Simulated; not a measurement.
# V_N (−1) in a 72-atom cell of AlN (P6_3mc)

One charge state (−1) of a vacancy in AlN (P6_3mc), run in a cell of 72 host atoms with 1 N taken out.

Program: an electronic-structure code. Level of theory: plane-wave PAW DFT, r2SCAN; relaxation and single points of a defect supercell at fixed charge in a uniform background. Results are calculated unless marked as measured.

### 1. Starting point

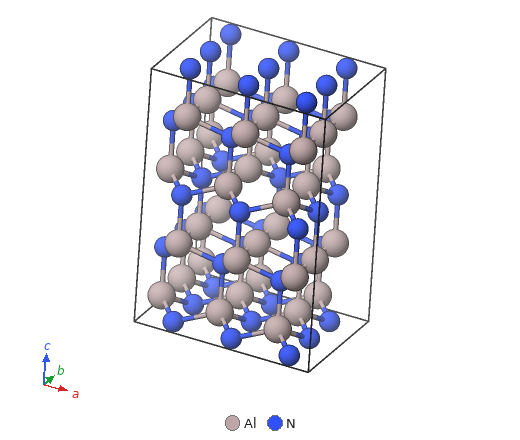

The starting structure, seen slightly off an axis (aluminium light grey, nitrogen blue). Some periodic images of atoms are drawn too.

The cell holds 71 atoms: 36 Al and 35 N. Its edges and angles: a = 9.180 Å, b = 9.180 Å, c = 9.807 Å, α = 90.0°, β = 90.0°, γ = 120.0°. It derives from AlN (space group P6_3mc). Nearest the centre at fractional (0.556, 0.444, 0.440): Al57 at 1.86 Å, Al26 at 1.86 Å, Al34 at 1.86 Å, Al33 at 1.87 Å, N63 at 3.02 Å, N32 at 3.02 Å, N39 at 3.02 Å, N28 at 3.02 Å. The cell carries charge −1.

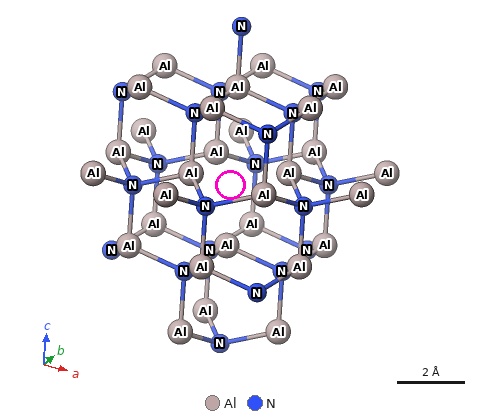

The atoms within 5 Å of the centre. A ring marks the centre wherever it is empty.

Structure file:

```xyz
71
Lattice="9.1798 0.0000 0.0000 -4.5899 7.9499 0.0000 0.0000 0.0000 9.8071" Properties=species:S:1:pos:R:3 pbc="T T T"
Al    1.5300    0.8833    2.4479
Al    0.0000    1.7666    4.8997
N     1.5300    0.8833    4.3190
N     0.0000    1.7666    1.8673
Al    1.5300    0.8833    7.3514
Al    0.0000    1.7666    9.8032
N     1.5300    0.8833    9.2226
N     0.0000    1.7666    6.7708
Al    0.0000    3.5333    2.4479
Al   -1.5300    4.4166    4.8997
N     0.0000    3.5333    4.3190
N    -1.5300    4.4166    1.8673
Al    0.0000    3.5333    7.3514
Al   -1.5300    4.4166    9.8032
N     0.0000    3.5333    9.2226
N    -1.5300    4.4166    6.7708
Al   -1.5300    6.1833    2.4479
Al   -3.0599    7.0666    4.8997
N    -1.5300    6.1833    4.3190
N    -3.0599    7.0666    1.8673
Al   -1.5300    6.1833    7.3514
Al   -3.0599    7.0666    9.8032
N    -1.5300    6.1833    9.2226
N    -3.0599    7.0666    6.7708
Al    4.5899    0.8833    2.4479
Al    3.0599    1.7666    4.8997
N     4.5899    0.8833    4.3190
N     3.0599    1.7666    1.8673
Al    4.5899    0.8833    7.3514
Al    3.0599    1.7666    9.8032
N     4.5899    0.8833    9.2226
N     3.0599    1.7666    6.7708
Al    3.0599    3.5333    2.4479
Al    1.5300    4.4166    4.8997
N     1.5300    4.4166    1.8673
Al    3.0599    3.5333    7.3514
Al    1.5300    4.4166    9.8032
N     3.0599    3.5333    9.2226
N     1.5300    4.4166    6.7708
Al    1.5300    6.1833    2.4479
Al    0.0000    7.0666    4.8997
N     1.5300    6.1833    4.3190
N     0.0000    7.0666    1.8673
Al    1.5300    6.1833    7.3514
Al    0.0000    7.0666    9.8032
N     1.5300    6.1833    9.2226
N     0.0000    7.0666    6.7708
Al    7.6498    0.8833    2.4479
Al    6.1198    1.7666    4.8997
N     7.6498    0.8833    4.3190
N     6.1198    1.7666    1.8673
Al    7.6498    0.8833    7.3514
Al    6.1198    1.7666    9.8032
N     7.6498    0.8833    9.2226
N     6.1198    1.7666    6.7708
Al    6.1198    3.5333    2.4479
Al    4.5899    4.4166    4.8997
N     6.1198    3.5333    4.3190
N     4.5899    4.4166    1.8673
Al    6.1198    3.5333    7.3514
Al    4.5899    4.4166    9.8032
N     6.1198    3.5333    9.2226
N     4.5899    4.4166    6.7708
Al    4.5899    6.1833    2.4479
Al    3.0599    7.0666    4.8997
N     4.5899    6.1833    4.3190
N     3.0599    7.0666    1.8673
Al    4.5899    6.1833    7.3514
Al    3.0599    7.0666    9.8032
N     4.5899    6.1833    9.2226
N     3.0599    7.0666    6.7708
```

Known beforehand: the electronic dielectric constant, (4.49, 4.49, 4.72), and the static one, (8.15, 8.15, 9.65), computed on the host (DFPT, PBEsol, on the r2SCAN cell), and a cell off the functional's own equilibrium shifts the ionic part.

The relaxed host is scaled by −1.5 % along all axes; the dielectric constants are those of the unstrained host.

The cell's shortest repeat is 9.2 Å.

The run is spin-polarised, with the moment locked to 2 μB.

### 2. Relaxing the atoms, r2SCAN

Random displacements of about 0.05 Å break the site symmetry at the start, so that the relaxation can reach a distorted minimum if there is one. Forces are taken at one point at (¼, ¼, ¼). The cell holds 1 electron more than the neutral one, with a uniform background that keeps it neutral on the whole. The moment is locked at 2 μB to get this spin state; other moments, where tried, are runs of their own.

File qm1_M2.relax/input.yaml:

```yaml
crystal:
  lattice:
    - [3.05992402, 3.0e-08, 0.0]
    - [-1.52996203, 2.64997192, 0.0]
    - [0.0, 0.0, 4.90356528]
  atoms:
    - { symbol: Al, position: [0.66666667, 0.33333333, 0.49920333] }
    - { symbol: Al, position: [0.33333333, 0.66666667, 0.99920333] }
    - { symbol: "N", position: [0.66666667, 0.33333333, 0.88079667] }
    - { symbol: "N", position: [0.33333333, 0.66666667, 0.38079667] }
  supercell: [3, 3, 2]
  defects: [{ vacancy: 34 }]
total_charge: -1
basis:
  ecutwfc: 500
  xc_grid: 2
hamiltonian:
  xc: r2scan
  pseudopotentials: { kind: paw, paw: { folder: soft_1 } }
kpoints:
  mp_grid: { grid: [1, 1, 1], shift: [0.25, 0.25, 0.25] }
magnetization:
  spin_polarized: true
  initial_magnetization: 2
  spin_locking: { lock_magnetization: hard }
scf:
  occupations: { method: fixed }
  max_iter: 100
output:
  forces: true
  charged_corrections: { epsilon: [4.49, 4.49, 4.72], static_epsilon: [8.15, 8.15, 9.65] }
relax:
  f_tol: 0.02
  max_steps: 80
  random_displacement: { amplitude: 0.05, seed: 3560 }
checkpoint:
  write: "../qm1_M2.relax.run"
  compress: false
  write_wavefunctions: true
  write_every: 100000
```

Command:

```
dft run input.yaml --threads 4 --pin off --max-ram 7536MiB --backend cpu --events-out ev --progress --plain --runs-dir out
```

Numbers of over 12 decimals in the logs are rounded to 6 here.

Output:

```text
[... repeated set-up lines and file paths are left out, and long positions are rounded to six places ...]
Warning: This run holds its total moment fixed (magnetization.spin_locking.lock_magnetization: hard) and mixes its density by anderson or broyden (scf.mixing.algorithm, typed or taken by auto). [...]
Engine: dft, aarch64-unknown-linux-gnu
Pseudopotentials: kind: paw
Pseudopotential: Al, paw, valence charge 3, recommended cutoff 500 eV (meta_gga), soft_1/Al.paw
Pseudopotential: N, paw, valence charge 5, recommended cutoff 500 eV (meta_gga), soft_1/N.paw
Functional definition: r2SCAN
  parameter k0 = 0.174
  parameter k1 = 0.065
  parameter a1 = 4.9479
  exchange = r2scan_x(k0 = k0, k1 = k1, a1 = a1)
  correlation = r2scan_c
Crystal: 71 atoms, lattice volume = 715.709 Å³
Basis set: ecut = 500 eV, 18143 PW (Γ), exchange–correlation on 144×144×144 points (8 copies of the dense FFT grid, shifted against one another)
Bands: 214, of which v1, the nominal top of the filled ones, is band 142 counted from 1 (141 counted from 0)
Symmetry: 1 space group operations
k-points: 1
Non-local potential: Al, projectors of the file, l = 0: 2, l = 1: 2, l = 2: 1
Non-local potential: N, projectors of the file, l = 0: 2, l = 1: 2, l = 2: 1
PAW form: soft (Blöchl's): semilocal exchange-correlation on the pseudo side does not see the compensation charge
PAW frozen core: Al, regenerated for the run's functional (the file was generated under x = pbe(κ = 0.804, μ = 0.219515), c = pbe(β = 0.066725))
PAW frozen core: N, regenerated for the run's functional (the file was generated under x = pbe(κ = 0.804, μ = 0.219515), c = pbe(β = 0.066725))
PAW one-centre angular grid: Al, 302 points (default); XC on 160 Gauss nodes
PAW one-centre angular grid: N, 302 points (default); XC on 160 Gauss nodes
Initial density: superposition of atomic densities (chi_scale 0.1, normalization cell, long waves kept (reshape's long-wave potential 0.19 eV rms))
Starting moments: Σ|m| = 2 μB on 71 of 71 sites
Initial wavefunctions: pseudopotential atomic-orbital guess
Functional: x = r2scan, c = r2scan; τ floored in thin density (d = 2e-4 eV/Å³)
SCF iter   1: F=—  HF=-33054.646404 eV  |F-HF|=—  |Δ(HF+E_count)|=         —  Δρ=6.88e-2 (↑6.77e-2 ↓6.88e-2)  dr2=1.60e2  dr2_τ=5.01e0  dr2_m=1.35e-1  M=2.000 μB ∫|m|=2.008 μB  β_m=1.20  ethr=3.10e-3  ⟨swp⟩=6.0  Hψ=1470  notcnv=0  defer=134
preconditioner: auto → Resta (q_TF=auto, 2.339 Å⁻¹)  ε∞=3.3  [insulator: Δε(μ)=0.155 eV  Ē_g=15.488 eV  n_scr=144 (ndim 8)  ℏωp=23.4 eV  f_vac=0.000  ε∞_Penn≈3.3]
spin=Collinear: Resta preconditioning applied to the charge; magnetization (m = ρ↑ − ρ↓) channel mixes plain (no charge-response kernel on spin).
SCF iter   2: F=—  HF=-33024.130809 eV  |F-HF|=—  |Δ(HF+E_count)|=    3.05e1  Δρ=3.57e-2 (↑3.57e-2 ↓3.55e-2)  dr2=4.44e1  dr2_τ=3.63e-1  dr2_m=3.88e-3  M=2.000 μB ∫|m|=2.149 μB  β_m=1.20  ethr=3.10e-3  ⟨swp⟩=3.0  Hψ=749  notcnv=0  defer=136  κ⁻¹=1.0e0(r=1)
SCF iter   3: F=—  HF=-33019.415114 eV  |F-HF|=—  |Δ(HF+E_count)|=    4.72e0  Δρ=1.77e-2 (↑1.76e-2 ↓1.77e-2)  dr2=5.77e0  dr2_τ=5.87e-2  dr2_m=1.60e-3  M=2.000 μB ∫|m|=2.216 μB  β_m=1.20  ethr=3.10e-3  ⟨swp⟩=2.5  Hψ=896  notcnv=0  defer=135  κ⁻¹=6.4e-2(r=2)
SCF iter   4: F=—  HF=-33020.007538 eV  |F-HF|=—  |Δ(HF+E_count)|=   5.92e-1  Δρ=1.17e-2 (↑1.17e-2 ↓1.17e-2)  dr2=2.00e0  dr2_τ=2.92e-2  dr2_m=6.75e-4  M=2.000 μB ∫|m|=2.187 μB  β_m=1.20  ethr=2.03e-3  ⟨swp⟩=2.0  Hψ=305  notcnv=0  defer=139  κ⁻¹=6.3e-3(r=3)
SCF iter   5: F=—  HF=-33020.186519 eV  |F-HF|=—  |Δ(HF+E_count)|=   1.79e-1  Δρ=1.42e-3 (↑1.42e-3 ↓1.27e-3)  dr2=4.58e-2  dr2_τ=7.28e-4  dr2_m=6.27e-4  M=2.000 μB ∫|m|=2.153 μB  β_m=1.20  ethr=7.03e-4  ⟨swp⟩=2.0  Hψ=386  notcnv=0  defer=137  κ⁻¹=9.4e-5(r=4)
SCF iter   6: F=—  HF=-33020.186589 eV  |F-HF|=—  |Δ(HF+E_count)|=   6.97e-5  Δρ=8.70e-4 (↑8.70e-4 ↓8.49e-4)  dr2=1.92e-2  dr2_τ=1.79e-4  dr2_m=9.64e-5  M=2.000 μB ∫|m|=2.149 μB  β_m=1.20  ethr=1.61e-5  ⟨swp⟩=2.5  Hψ=476  notcnv=0  defer=140  κ⁻¹=9.1e-5(r=5)
SCF iter   7: F=—  HF=-33020.187301 eV  |F-HF|=—  |Δ(HF+E_count)|=   7.13e-4  Δρ=3.08e-4 (↑3.08e-4 ↓2.92e-4)  dr2=2.50e-3  dr2_τ=1.76e-5  dr2_m=9.40e-5  M=2.000 μB ∫|m|=2.152 μB  β_m=1.20  ethr=6.76e-6  ⟨swp⟩=3.0  Hψ=520  notcnv=0  defer=140  κ⁻¹=1.0e-5(r=6)
SCF iter   8: F=—  HF=-33020.188102 eV  |F-HF|=—  |Δ(HF+E_count)|=   8.00e-4  Δρ=2.08e-4 (↑2.08e-4 ↓2.08e-4)  dr2=1.10e-3  dr2_τ=8.39e-6  dr2_m=2.56e-5  M=2.000 μB ∫|m|=2.149 μB  β_m=1.20  ethr=8.82e-7  ⟨swp⟩=2.5  Hψ=578  notcnv=0  defer=140  κ⁻¹=5.5e-6(r=7)
SCF iter   9: F=—  HF=-33020.188615 eV  |F-HF|=—  |Δ(HF+E_count)|=   5.13e-4  Δρ=1.42e-4 (↑1.42e-4 ↓1.13e-4)  dr2=5.22e-4  dr2_τ=2.58e-6  dr2_m=1.22e-5  M=2.000 μB ∫|m|=2.149 μB  β_m=1.20  ethr=3.87e-7  ⟨swp⟩=3.0  Hψ=551  notcnv=0  defer=140  κ⁻¹=8.9e-7(r=8)
SCF iter  10: F=—  HF=-33020.188764 eV  |F-HF|=—  |Δ(HF+E_count)|=   1.49e-4  Δρ=1.07e-4 (↑1.07e-4 ↓8.14e-5)  dr2=2.47e-4  dr2_τ=1.51e-6  dr2_m=8.76e-6  M=2.000 μB ∫|m|=2.149 μB  β_m=1.20  ethr=1.84e-7  ⟨swp⟩=3.0  Hψ=612  notcnv=0  defer=140  κ⁻¹=8.8e-7(r=8)
SCF iter  11: F=—  HF=-33020.188845 eV  |F-HF|=—  |Δ(HF+E_count)|=   8.11e-5  Δρ=8.53e-5 (↑8.53e-5 ↓6.13e-5)  dr2=1.55e-4  dr2_τ=8.37e-7  dr2_m=3.33e-6  M=2.000 μB ∫|m|=2.149 μB  β_m=1.20  ethr=8.69e-8  ⟨swp⟩=3.0  Hψ=549  notcnv=0  defer=140  κ⁻¹=3.0e-6(r=8)
SCF iter  12: F=—  HF=-33020.188861 eV  |F-HF|=—  |Δ(HF+E_count)|=   1.59e-5  Δρ=6.59e-5 (↑6.59e-5 ↓5.06e-5)  dr2=1.07e-4  dr2_τ=5.36e-7  dr2_m=1.88e-6  M=2.000 μB ∫|m|=2.149 μB  β_m=1.20  ethr=5.46e-8  ⟨swp⟩=2.5  Hψ=509  notcnv=0  defer=140  κ⁻¹=1.9e-6(r=8)
SCF iter  13: F=—  HF=-33020.188845 eV  |F-HF|=—  |Δ(HF+E_count)|=   1.62e-5  Δρ=3.40e-5 (↑3.40e-5 ↓2.55e-5)  dr2=2.45e-5  dr2_τ=1.61e-7  dr2_m=1.71e-6  M=2.000 μB ∫|m|=2.149 μB  β_m=1.20  ethr=3.77e-8  ⟨swp⟩=3.0  Hψ=587  notcnv=0  defer=140  κ⁻¹=6.0e-5(r=8)
SCF iter  14: F=—  HF=-33020.188842 eV  |F-HF|=—  |Δ(HF+E_count)|=   2.84e-6  Δρ=2.66e-5 (↑2.66e-5 ↓1.29e-5)  dr2=9.95e-6  dr2_τ=5.40e-8  dr2_m=1.69e-6  M=2.000 μB ∫|m|=2.149 μB  β_m=1.20  ethr=3.52e-9  ⟨swp⟩=5.0  Hψ=1097  notcnv=0  κ⁻¹=8.1e-5(r=8)
SCF iter  15: F=—  HF=-33020.188855 eV  |F-HF|=—  |Δ(HF+E_count)|=   1.33e-5  Δρ=2.08e-5 (↑2.08e-5 ↓7.39e-6)  dr2=6.00e-6  dr2_τ=2.26e-8  dr2_m=9.33e-7  M=2.000 μB ∫|m|=2.149 μB  β_m=1.20  ethr=3.50e-9  ⟨swp⟩=4.0  Hψ=1000  notcnv=0  κ⁻¹=6.1e-4(r=8)
SCF iter  16: F=—  HF=-33020.188867 eV  |F-HF|=—  |Δ(HF+E_count)|=   1.17e-5  Δρ=1.24e-5 (↑1.24e-5 ↓4.92e-6)  dr2=2.27e-6  dr2_τ=9.12e-9  dr2_m=3.14e-7  M=2.000 μB ∫|m|=2.149 μB  β_m=1.20  ethr=2.11e-9  ⟨swp⟩=4.0  Hψ=1005  notcnv=0  κ⁻¹=3.2e-4(r=8)
[...]
SCF iter   3: F=—  HF=-33022.883133 eV  |F-HF|=—  |Δ(HF+E_count)|=   8.29e-5  Δρ=2.73e-5 (↑2.73e-5 ↓2.71e-5)  dr2=1.93e-5  dr2_τ=1.15e-7  dr2_m=5.53e-8  M=2.000 μB ∫|m|=2.172 μB  β_m=1.20  ethr=3.23e-8  ⟨swp⟩=2.0  Hψ=512  notcnv=0  defer=130  κ⁻¹=1.6e-1(r=2)
SCF iter   4: F=—  HF=-33022.883132 eV  |F-HF|=—  |Δ(HF+E_count)|=   8.18e-7  Δρ=1.17e-5 (↑1.01e-5 ↓1.17e-5)  dr2=2.28e-6  dr2_τ=1.63e-8  dr2_m=5.59e-8  M=2.000 μB ∫|m|=2.172 μB  β_m=1.20  ethr=6.81e-9  ⟨swp⟩=2.0  Hψ=512  notcnv=0  defer=130  κ⁻¹=4.8e-3(r=3)
SCF iter   5: F=—  HF=-33022.883134 eV  |F-HF|=—  |Δ(HF+E_count)|=   1.41e-6  Δρ=4.23e-6 (↑4.07e-6 ↓4.23e-6)  dr2=3.18e-7  dr2_τ=3.17e-9  dr2_m=8.19e-9  M=2.000 μB ∫|m|=2.172 μB  β_m=1.20  ethr=8.04e-10  ⟨swp⟩=3.0  Hψ=547  notcnv=0  defer=130  κ⁻¹=8.3e-4(r=4)
SCF iter   6: F=—  HF=-33022.883134 eV  |F-HF|=—  |Δ(HF+E_count)|=   9.02e-8  Δρ=2.34e-6 (↑2.28e-6 ↓2.34e-6)  dr2=1.13e-7  dr2_τ=8.62e-10  dr2_m=1.11e-9  M=2.000 μB ∫|m|=2.172 μB  β_m=1.20  ethr=3.52e-11  ⟨swp⟩=4.0  Hψ=1001  notcnv=0  κ⁻¹=2.7e-4(r=5)
SCF iter   7: F=—  HF=-33022.883134 eV  |F-HF|=—  |Δ(HF+E_count)|=   3.37e-8  Δρ=9.23e-7 (↑8.42e-7 ↓9.23e-7)  dr2=1.47e-8  dr2_τ=1.29e-10  dr2_m=7.13e-10  M=2.000 μB ∫|m|=2.172 μB  β_m=1.20  ethr=3.52e-11  ⟨swp⟩=3.5  Hψ=935  notcnv=0  κ⁻¹=4.5e-5(r=6)
SCF iter   8: F=-33022.883134 eV  HF=-33022.883134 eV  |F-HF|=1.57e-9  |Δ(HF+E_count)|=   1.71e-8  Δρ=3.63e-7 (↑3.63e-7 ↓3.61e-7)  dr2=2.18e-9  dr2_τ=2.68e-11  dr2_m=7.43e-11  M=2.000 μB ∫|m|=2.172 μB  ethr=5.16e-12  ⟨swp⟩=3.0  Hψ=934  notcnv=0
SCF 21 converged in 8 iterations: F = -33022.883134 eV  dr2 = 2.18e-9
relax step  21: F+E_penalty+E_count = -33022.88313367 eV  Δ(F+E_penalty+E_count) = -2.577e-4 eV  max|allowed force component| = 9.445e-3 eV/Å  Δτ_max = 0.0030 Å  (8 SCF iters, accepted)
NSCF: frozen V_eff on 1 k-points
the band table was solved once a step of the walk had ended and its energy, with any forces and stress, was formed, with the checks that follow a solve (2320 applications of the Hamiltonian). They found nothing against the state; [...]
iter 1 solved again at ethr=1.00e-12 eV; its pass at ethr=3.10e-3 eV (dr2=2.20e-9 eV) is discarded
SCF iter   1: F=—  HF=-33022.883134 eV  |F-HF|=—  |Δ(HF+E_count)|=         —  Δρ=3.63e-7 (↑3.63e-7 ↓3.61e-7)  dr2=2.18e-9  dr2_τ=2.68e-11  dr2_m=7.43e-11  M=2.000 μB ∫|m|=2.172 μB  β_m=1.20  ethr=1.00e-12  ⟨swp⟩=3.0  Hψ=1548  notcnv=0
SCF iter   2: F=-33022.883134 eV  HF=-33022.883134 eV  |F-HF|=9.39e-10  |Δ(HF+E_count)|=   1.40e-9  Δρ=2.56e-7 (↑2.56e-7 ↓2.51e-7)  dr2=1.10e-9  dr2_τ=1.20e-11  dr2_m=1.69e-11  M=2.000 μB ∫|m|=2.172 μB  ethr=1.00e-12  ⟨swp⟩=2.5  Hψ=681  notcnv=0
SCF 22 converged in 2 iterations: F = -33022.883134 eV  dr2 = 1.10e-9
NSCF: frozen V_eff on 1 k-points
the band table was solved once a step of the walk had ended and its energy, with any forces and stress, was formed, with the checks that follow a solve (1565 applications of the Hamiltonian). They found nothing against the state; [...]
SCF converged after 2 iterations
Stability not checked: this state was not tested for a lower state beside it, because the mixer in use, unlike msr1, does not test its closes by its own steps (another_mixer; see scf.mixing.algorithm and scf.lower_state_search)
Magnetization: 2.0000 μB (143.0000 up, 141.0000 down)
Absolute magnetization: 2.1808 μB (∫|ρ↑−ρ↓|, with the PAW one-centre terms)
Spin contamination: 0.0201 ħ² per cell (⟨S²⟩ above its minimum at these occupations)
Per-site moments (μB) at R_I (Å): [(-0.00029626, 0.767609), (-3.418932631754715e-5, 0.764227), (0.031397, 0.757595), [... 68 left out ...]
Free energy (F): -33022.883134 eV
Harris-Foulkes:  -33022.883134 eV  (|F-HF|=9.39e-10)
Internal energy: -33022.883134 eV  (E = F + TS)
E sigma→0 (E₀):  -33022.883134 eV
Fermi energy:    10.740176 (↑ 10.740176, ↓ 7.706139) eV
--- Per-component energies (eV) ---
  E_band       = 508.477261
  E_kinetic    = 5627.606158
  E_local      = -7411.101711  (includes V_loc(G=0)·N_el)
  E_nonlocal   = 1552.582228
  E_hartree    = 2796.639199
  E_xc         = -3436.266139
  E_vxc        = -4198.999129  (∫ρ·V_xc dr)
  E_paw        = -21661.007332  (= ΣΔE_a)
  E_vpaw       = -877.483593  (= ΣTr[D̂ρ^β])
  E_aug_tail   = 0.000540  (compensation charges beyond the density's cutoff)
  E_vtau       = 222.594386  (kinetic-family band-sum trace: ∫τ·v_τ [+ j·A + Jᵃ·Aᵃ] dr)
  E_ewald      = -10488.137416
  E_core_change = -3.198660  (= ΣΔE_core)
  E_smearing   = -0.000000  (= −TS)
  E_closure    = -0.000000  (closes the sum)
  E_deformation_potential = -17.888082  (in the stress; not in F)
  Σ components = -33022.883134   (vs F -33022.883134, Δ=0.00e0)
--- Forces (eV/Å), atoms counted from 1 ---
  atom   1  Al    -0.00116203     0.00136529     0.00354128
  atom   2  Al     0.00275755     0.00235057     0.00195585
  [... 23 atoms left out ...]
  atom  26  Al    -0.00304282     0.00470219     0.00038871
  [... 1 atom left out ...]
  atom  28  N      0.00206457    -0.00153011    -0.00483909
  [... 3 atoms left out ...]
  atom  32  N      0.00022273     0.00124671    -0.00027417
  atom  33  Al     0.00035140    -0.00485017     0.00000124
  atom  34  Al    -0.00475374    -0.00250493     0.00743460
  atom  35  N      0.00197221     0.00241759     0.00316235
  [... 3 atoms left out ...]
  atom  39  N     -0.00095995     0.00212990     0.00390739
  [... 17 atoms left out ...]
  atom  57  Al     0.00929972     0.00183852     0.00447003
  [... 1 atom left out ...]
  atom  59  N     -0.00261981     0.00021419     0.00036805
  [... 3 atoms left out ...]
  atom  63  N     -0.00009878     0.00155781    -0.00328922
  [... 8 atoms left out ...]
  max |Σ_I F_I| component: 1.22e-1 eV/Å
--- Charged-cell corrections in eV (Makov–Payne, q = -1.000 e, ε = [8.150, 8.150, 9.650]) ---
  F (periodic)     = -33022.883134  (uncorrected; the corrections below are reported, never added to it)
  E_corr1          = +0.266779  (monopole, q²α_M/2ε̄L, of the cell on which ε is isotropic)
  F Makov-Payne    = -33022.616354  (F + E_corr1; no measured alignment; for a localised charge, not one spread in a band: unchecked)
  no potential alignment in this run, which stands beside a crystal: run the host's input off dft write-host-input, and read the two finished runs by dft place-levels (neither reads a slab, a wire or a sheet, whose cell leaves a vacuum)
--- Band table (eV) ---
  k-point 0 ↑: bands = ["-8.6277", "-8.3124", "-8.2446", "-8.1357", [... 206 left out ...] "18.4475", "18.4663", "18.7990", "18.8980"]
  k-point 0 ↓: bands = ["-8.6119", "-8.3024", "-8.2189", "-8.1164", [... 206 left out ...] "18.4911", "18.5084", "18.8981", "19.0399"]
--- Relaxed structure (21 steps of the walk, 16 accepted, 0 SCFs on fresh bases) ---
  F+E_penalty+E_count = -33022.88313367 eV   max|allowed force component| = 9.445e-3 eV/Å
  atoms:
    - { symbol: Al, position: [0.223728, 0.110755, 0.249829] }
    - { symbol: Al, position: [0.113856, 0.223695, 0.499564] }
    [... 23 atoms left out ...]
    - { symbol: Al, position: [0.442939, 0.236303, 0.495011] }
    [... 1 atom left out ...]
    - { symbol: N, position: [0.444217, 0.218759, 0.185793] }
    [... 3 atoms left out ...]
    - { symbol: N, position: [0.444742, 0.220705, 0.690097] }
    - { symbol: Al, position: [0.561009, 0.440176, 0.256959] }
    - { symbol: Al, position: [0.455180, 0.545987, 0.503624] }
    - { symbol: N, position: [0.448277, 0.552494, 0.192652] }
    [... 3 atoms left out ...]
    - { symbol: N, position: [0.442350, 0.558234, 0.696550] }
    [... 17 atoms left out ...]
    - { symbol: Al, position: [0.764026, 0.557823, 0.494725] }
    [... 1 atom left out ...]
    - { symbol: N, position: [0.782259, 0.556633, 0.185565] }
    [... 3 atoms left out ...]
    - { symbol: N, position: [0.779772, 0.555807, 0.689983] }
    [... 8 atoms left out ...]
```

It took 10 min on 4 threads of Arm Neoverse V1, shared host; peak memory 2.5 GiB; 41 min of CPU time.

[end of part 1 of 2]

[Logs are printed without paths, hosts, clocks, repeated set-up lines and the standing remarks that a program may print on its own settings, such as how far it seeks lower states.]

[Hosts, paths, dates, database ids (printed as entryN), source tags and the programs' standing remarks are cut or masked in the printed files.]

[A defect's name tells the site on which it was built; relaxed atoms can leave that site.]

[For some hosts the program warned that the k-mesh of the response run may be too coarse for force constants and the static dielectric constant; such warnings are not shown here.]
